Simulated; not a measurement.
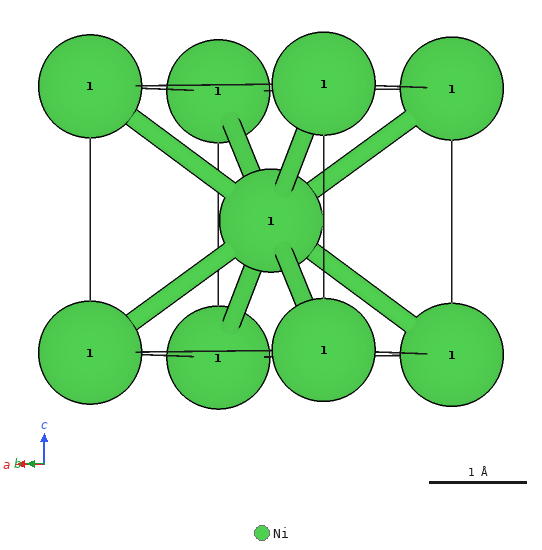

The structure as given in the input (ball-and-stick view of the cell 2 times as large as that of the calculation, set on its symmetry axes, seen at an oblique angle; atoms are numbered from 1 in the order of the input).

**Single-point calculation, with input and output: Ni**

Ni (Im-3m, 1 atom in the cell), computed with DFT r2SCAN, scalar-relativistic, plane waves, PAW, spin-polarised.

The structure derives from a Materials Project entry. Figures and captions count atoms from 1; the log counts them from 0 in places.

**Input**
```yaml
crystal:
  lattice:
    - [-1.383038172, 1.383038172, 1.383038172]
    - [1.383038172, -1.383038172, 1.383038172]
    - [1.383038172, 1.383038172, -1.383038172]
  atoms:
    - { symbol: Ni, position: [0.0, 0.0, 0.0], spin: 0.76 }
basis:
  ecutwfc: 500
kpoints:
  mp_grid: { grid: [18, 18, 18] }
hamiltonian:
  xc: r2scan
scf:
  occupations: { method: gaussian, width: 0.15 }
output:
  forces: true
  stress: true
  eigenvalues: true
  populations: true
magnetization:
  spin_polarized: true
```

Launched with:
```bash
dft run input.yaml --threads 1 --pin off --max-ram 2560MiB --backend cpu --events-out ev --progress --plain --runs-dir out
```

**Output**
```
Engine: dft, x86_64-unknown-linux-gnu
Pseudopotentials: kind: paw
Pseudopotential: Ni, paw, valence charge 18, recommended cutoff 500 eV (meta_gga), Ni.paw
Functional definition: r2SCAN
  parameter k0 = 0.174
  parameter k1 = 0.065
  parameter a1 = 4.9479
  exchange = r2scan_x(k0 = k0, k1 = k1, a1 = a1)
  correlation = r2scan_c
Crystal: 1 atoms, lattice volume = 10.582 Å³
Basis set: ecut = 500 eV, 249 PW (Γ), exchange–correlation on 72×72×72 points (64 copies of the dense FFT grid, shifted against one another)
Bands: 14, of which v1, the nominal top of the filled ones, is band 9 counted from 1 (8 counted from 0)
Symmetry: 48 space group operations
Space group: Im-3m (ITA 229), of the structure as read, at distance tolerance 2.2e-5 Å
Magnetic group: BNS 229.140 (UNI 1642), of the structure as read, at distance tolerance 2.2e-5 Å
k-points: 195 of 5832
Non-local potential: Ni, projectors of the file, l = 0: 3, l = 1: 2, l = 2: 3, l = 3: 1
PAW form: soft (Blöchl's): semilocal exchange-correlation on the pseudo side does not see the compensation charge
PAW frozen core: Ni, regenerated for the run's functional (the file was generated under x = pbe(κ = 0.804, μ = 0.2195149727645171), c = pbe(β = 0.06672455060314922))
PAW one-centre angular grid: Ni, 590 points (default); XC on 160 Gauss nodes
Initial density: superposition of atomic densities (chi_scale 0.1, normalization cell)
Starting moments: Σ|m| = 0.76 μB on 1 of 1 site
Initial wavefunctions: pseudopotential atomic-orbital guess
Functional: x = r2scan, c = r2scan; τ floored in thin density (d = 2e-4 eV/Å³)
iter 1 solved again at ethr=1.91e-3 eV; its pass at ethr=3.10e-3 eV (dr2=3.43e-1 eV) is discarded
SCF iter   1: F=—  HF=-5844.198118 eV  |F-HF|=—  |Δ(HF+E_count)|=         —  Δρ=5.24e-2 (↑1.16e-2 ↓5.24e-2)  dr2=1.88e-1  dr2_τ=4.91e-3  dr2_m=7.57e-2  M=0.780 μB ∫|m|=0.835 μB  β_m=1.00  ethr=1.91e-3  ⟨swp⟩=3.5  Hψ=42413  notcnv=0
Mixer restart at iter 1: flushing history
preconditioner: auto → none  [metal: Δε(μ)=0.006 eV  Ē_g=17.386 eV  σ=0.150 eV  W_gap=0.02  n_scr=0 (ndim 8)  ℏωp=36.1 eV  f_vac=0.000  D(μ)=2.46/eV (n_scr^D=54)]
SCF iter   2: F=—  HF=-5844.167249 eV  |F-HF|=—  |Δ(HF+E_count)|=         —  Δρ=2.19e-2 (↑2.19e-2 ↓1.61e-2)  dr2=5.80e-2  dr2_τ=4.16e-4  dr2_m=1.99e-3  M=0.767 μB ∫|m|=0.866 μB  β_m=1.00  ethr=1.05e-3  ⟨swp⟩=3.9  Hψ=13108  notcnv=0  defer=51
Mixer restart at iter 2: flushing history
SCF iter   3: F=—  HF=-5844.574729 eV  |F-HF|=—  |Δ(HF+E_count)|=   4.07e-1  Δρ=1.31e-2 (↑7.67e-3 ↓1.31e-2)  dr2=1.64e-2  dr2_τ=2.31e-4  dr2_m=9.39e-4  M=0.739 μB ∫|m|=0.856 μB  β_m=1.00  ethr=3.22e-4  ⟨swp⟩=2.8  Hψ=11959  notcnv=0  defer=215  κ⁻¹=1.0e0(r=1)
SCF iter   4: F=—  HF=-5844.947102 eV  |F-HF|=—  |Δ(HF+E_count)|=   3.72e-1  Δρ=1.45e-2 (↑6.72e-3 ↓1.45e-2)  dr2=2.42e-2  dr2_τ=7.63e-5  dr2_m=1.69e-3  M=0.695 μB ∫|m|=0.826 μB  β_m=1.00  ethr=9.11e-5  ⟨swp⟩=2.1  Hψ=11168  notcnv=0  defer=219  κ⁻¹=1.2e-1(r=2)
SCF iter   5: F=—  HF=-5844.681658 eV  |F-HF|=—  |Δ(HF+E_count)|=   2.65e-1  Δρ=1.90e-2 (↑9.70e-3 ↓1.90e-2)  dr2=4.07e-2  dr2_τ=1.20e-4  dr2_m=2.47e-3  M=0.726 μB ∫|m|=0.851 μB  β_m=1.00  ethr=9.11e-5  ⟨swp⟩=2.4  Hψ=10590  notcnv=0  defer=217  κ⁻¹=4.0e-2(r=3)
SCF iter   6: F=—  HF=-5845.113971 eV  |F-HF|=—  |Δ(HF+E_count)|=   4.32e-1  Δρ=8.93e-3 (↑4.42e-3 ↓8.93e-3)  dr2=1.01e-2  dr2_τ=2.28e-5  dr2_m=5.80e-4  M=0.657 μB ∫|m|=0.789 μB  β_m=1.00  ethr=9.11e-5  ⟨swp⟩=2.2  Hψ=11391  notcnv=0  defer=222  κ⁻¹=7.8e-4(r=4)
SCF iter   7: F=—  HF=-5845.175121 eV  |F-HF|=—  |Δ(HF+E_count)|=   6.11e-2  Δρ=1.64e-3 (↑1.34e-3 ↓1.64e-3)  dr2=4.75e-6  dr2_τ=2.54e-6  dr2_m=2.12e-4  M=0.625 μB ∫|m|=0.754 μB  β_m=1.00  ethr=5.62e-5  ⟨swp⟩=2.2  Hψ=11915  notcnv=0  defer=235  κ⁻¹=2.8e-4(r=5)
SCF iter   8: F=—  HF=-5845.174711 eV  |F-HF|=—  |Δ(HF+E_count)|=   4.10e-4  Δρ=1.09e-3 (↑5.09e-4 ↓1.09e-3)  dr2=1.56e-4  dr2_τ=2.29e-7  dr2_m=1.11e-5  M=0.628 μB ∫|m|=0.758 μB  β_m=1.00  ethr=2.64e-8  ⟨swp⟩=3.2  Hψ=12889  notcnv=0  defer=235  κ⁻¹=2.2e-4(r=6)
SCF iter   9: F=—  HF=-5845.176379 eV  |F-HF|=—  |Δ(HF+E_count)|=   1.67e-3  Δρ=4.89e-4 (↑1.66e-4 ↓4.89e-4)  dr2=2.52e-5  dr2_τ=3.32e-8  dr2_m=3.05e-6  M=0.625 μB ∫|m|=0.754 μB  β_m=1.00  ethr=2.64e-8  ⟨swp⟩=3.2  Hψ=10994  notcnv=0  defer=235  κ⁻¹=5.5e-6(r=7)
SCF iter  10: F=—  HF=-5845.176663 eV  |F-HF|=—  |Δ(HF+E_count)|=   2.84e-4  Δρ=4.25e-4 (↑1.20e-4 ↓4.25e-4)  dr2=1.66e-5  dr2_τ=2.53e-8  dr2_m=2.95e-6  M=0.624 μB ∫|m|=0.753 μB  β_m=1.00  ethr=2.64e-8  ⟨swp⟩=2.0  Hψ=9008  notcnv=0  defer=235  κ⁻¹=3.4e-7(r=8)
SCF iter  11: F=—  HF=-5845.176968 eV  |F-HF|=—  |Δ(HF+E_count)|=   3.05e-4  Δρ=6.46e-5 (↑6.46e-5 ↓4.15e-5)  dr2=8.82e-8  dr2_τ=1.58e-9  dr2_m=2.15e-7  M=0.621 μB ∫|m|=0.749 μB  β_m=1.00  ethr=2.64e-8  ⟨swp⟩=2.9  Hψ=10272  notcnv=0  defer=235  κ⁻¹=1.2e-7(r=8)
SCF iter  12: F=—  HF=-5845.176977 eV  |F-HF|=—  |Δ(HF+E_count)|=   8.55e-6  Δρ=4.27e-5 (↑4.27e-5 ↓4.11e-5)  dr2=3.08e-8  dr2_τ=8.95e-10  dr2_m=1.35e-7  M=0.621 μB ∫|m|=0.750 μB  β_m=1.00  ethr=4.90e-10  ⟨swp⟩=2.9  Hψ=10640  notcnv=0  defer=235  κ⁻¹=1.2e-7(r=8)
SCF iter  13: F=—  HF=-5845.176977 eV  |F-HF|=—  |Δ(HF+E_count)|=   2.75e-7  Δρ=2.71e-5 (↑1.49e-5 ↓2.71e-5)  dr2=7.57e-9  dr2_τ=3.22e-10  dr2_m=3.87e-8  M=0.621 μB ∫|m|=0.750 μB  β_m=1.00  ethr=1.71e-10  ⟨swp⟩=2.0  Hψ=9000  notcnv=0  defer=235  κ⁻¹=1.7e-8(r=8)
SCF iter  14: F=—  HF=-5845.176978 eV  |F-HF|=—  |Δ(HF+E_count)|=   6.56e-7  Δρ=5.46e-6 (↑1.50e-6 ↓5.46e-6)  dr2=2.46e-9  dr2_τ=4.47e-12  dr2_m=4.64e-10  M=0.622 μB ∫|m|=0.750 μB  β_m=1.00  ethr=4.21e-11  ⟨swp⟩=2.8  Hψ=9789  notcnv=0  defer=235  κ⁻¹=1.9e-9(r=8)
SCF iter  15: F=-5845.176978 eV  HF=-5845.176978 eV  |F-HF|=5.52e-9  |Δ(HF+E_count)|=   3.16e-8  Δρ=7.33e-6 (↑3.29e-6 ↓7.33e-6)  dr2=7.19e-9  dr2_τ=1.00e-11  dr2_m=4.55e-10  M=0.622 μB ∫|m|=0.750 μB  ethr=1.36e-11  ⟨swp⟩=5.5  Hψ=23543  notcnv=0
SCF 1 converged in 15 iterations: F = -5845.176978 eV  dr2 = 7.19e-9
  greatest PAW one-centre occupation: 1.001 electrons in one spin orbital (limit 2), on the Ni atom at site 0 (counted from 0), in its partial waves of l = 1
```

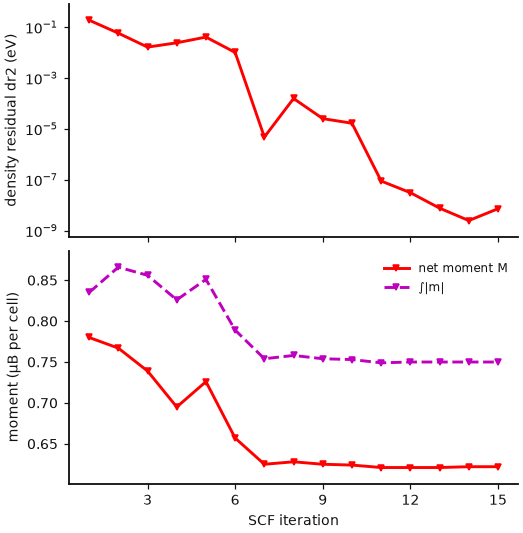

Convergence of the self-consistent field: density residual dr2 and magnetic moment against the SCF iteration. The residual falls unevenly and jumps up by a factor of two or more 2 times on the way down. The net moment goes from 0.8 to 0.6 μB per cell.

```
this state was not tested for a lower state beside it, because the mixer in use, unlike msr1, does not test its closes by its own steps (another_mixer; see scf.mixing.algorithm and scf.lower_state_search)
SCF converged after 15 iterations
Magnetization: 0.6216 μB (9.3108 up, 8.6892 down)
Absolute magnetization: 0.7507 μB (∫|ρ↑−ρ↓|, with the PAW one-centre terms)
Spin contamination: 0.0148 ħ² per cell (⟨S²⟩ above its minimum at these occupations)
Per-site moments (μB) at R_I (Å): [(0.6780777531844867, 0.9881406078683632)]
Free energy (F): -5845.176978 eV
Harris-Foulkes:  -5845.176978 eV  (|F-HF|=5.52e-9)
Internal energy: -5845.165195 eV  (E = F + TS)
E sigma→0 (E₀):  -5845.171086 eV
Entropy (-TS):   -0.011783 eV (-11.783 meV/atom)
Fermi energy:    18.535415 eV
--- Per-component energies (eV) ---
  E_band       = -298.238105
  E_kinetic    = 282.643632
  E_local      = -3400.243821  (includes V_loc(G=0)·N_el)
  E_nonlocal   = 641.636430
  E_hartree    = 1424.147814
  E_xc         = -78.762137
  E_vxc        = -116.911823  (∫ρ·V_xc dr)
  E_paw        = -1645.176487  (= ΣΔE_a)
  E_vpaw       = -562.309278  (= ΣTr[D̂ρ^β])
  E_aug_tail   = 0.000243  (compensation charges beyond the density's cutoff)
  E_vtau       = 8.657391  (kinetic-family band-sum trace: ∫τ·v_τ [+ j·A + Jᵃ·Aᵃ] dr)
  E_ewald      = -3069.110800
  E_core_change = -0.300069  (= ΣΔE_core)
  E_smearing   = -0.011783  (= −TS)
  E_closure    = 0.000000  (closes the sum)
  Σ components = -5845.176978   (vs F -5845.176978, Δ=0.00e0)
--- Forces (eV/Å), atoms counted from 1 ---
  atom   1  Ni    -0.00000000    -0.00000000    -0.00000000
  max |Σ_I F_I| component: 2.79e-31 eV/Å
--- Stress (GPa, compression-positive) ---
       -0.097163       0.000000       0.000000
       -0.000000      -0.097163      -0.000000
        0.000000      -0.000000      -0.097163
  P = ⅓ Tr σ = -0.0972 GPa (-0.972 kbar)
--- Band table (eV; the first three rows and the last of 390) ---
  k-point 0 ↑: bands = ["-88.8359", "-47.5994", "-47.5994", "-47.5994", "9.0092", "15.7930", "15.7930", "15.7930", "17.3675", "17.3675", "46.0204", "46.0204", "46.0204", "51.1456"]
  k-point 1 ↑: bands = ["-88.8346", "-47.6072", "-47.6021", "-47.5994", "9.1448", "15.7621", "15.7913", "15.8544", "17.3355", "17.3699", "44.8993", "45.7721", "45.8251", "50.3169"]
  k-point 2 ↑: bands = ["-88.8310", "-47.6294", "-47.6097", "-47.5993", "9.5455", "15.6738", "15.7809", "16.0338", "17.2559", "17.3777", "42.4176", "44.9177", "45.3616", "48.4567"]
  k-point 194 ↓: bands = ["-87.6371", "-46.6865", "-46.6865", "-46.6865", "14.1999", "14.1999", "19.2363", "19.2363", "19.2363", "28.8104", "28.8104", "28.8104", "34.8031", "34.8031"]
--- Löwdin populations: 1 site ---
  site symbol       q [e]    m [muB]
     0     Ni     17.7800     0.6627
  spilling = 0.012225 (of n_electrons = 18.000000)
```

**File populations.tsv**
```
# site	symbol	l	j	q_up	q_dn
# orbitals = lowdin
# n_electrons = 18.000000
# spilling = 0.012225
0	Ni	0_3S	-	0.997680	0.997765
0	Ni	0_4S	-	0.458984	0.478032
0	Ni	1_3P	-	2.998923	2.998841
0	Ni	2_3D	-	4.765742	4.083992
```

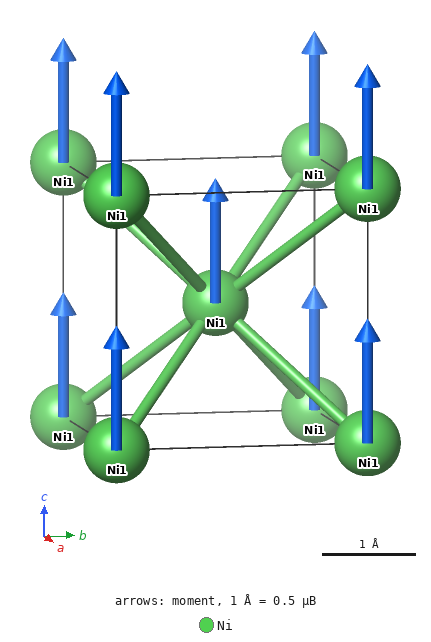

Magnetic moments of the sites as blue arrows (ball-and-stick view of the cell 2 times as large as that of the calculation, set on its symmetry axes, seen slightly off an axis; atoms are numbered from 1 in the order of the input); small moments hardly show. The run is collinear, so the axis drawn is arbitrary. Site moments: Ni1 (0.68 μB). They are counted near the atoms and needn't add up to the moment of the cell.

**Summary**

```tsv
quantity	value
outcome	converged
space group (tolerance 0.01 Å)	Im-3m (229)
electrons treated	18
free energy	−5845.1770 eV
Fermi energy	18.535 eV
gap on the k-point mesh	none (metallic)
net moment of the cell	0.62 μB
integrated absolute moment	0.75 μB
pressure	−0.10 GPa
largest force (length of the vector)	under 0.001 eV/Å
hardware	1 thread of AMD EPYC (Zen 3), 189 GiB of memory available, shared host
wall time	51 s
peak memory	0.39 GiB
```

The electronic state found may not be the lowest one. Warnings of the run: the state was not tested for a lower one.
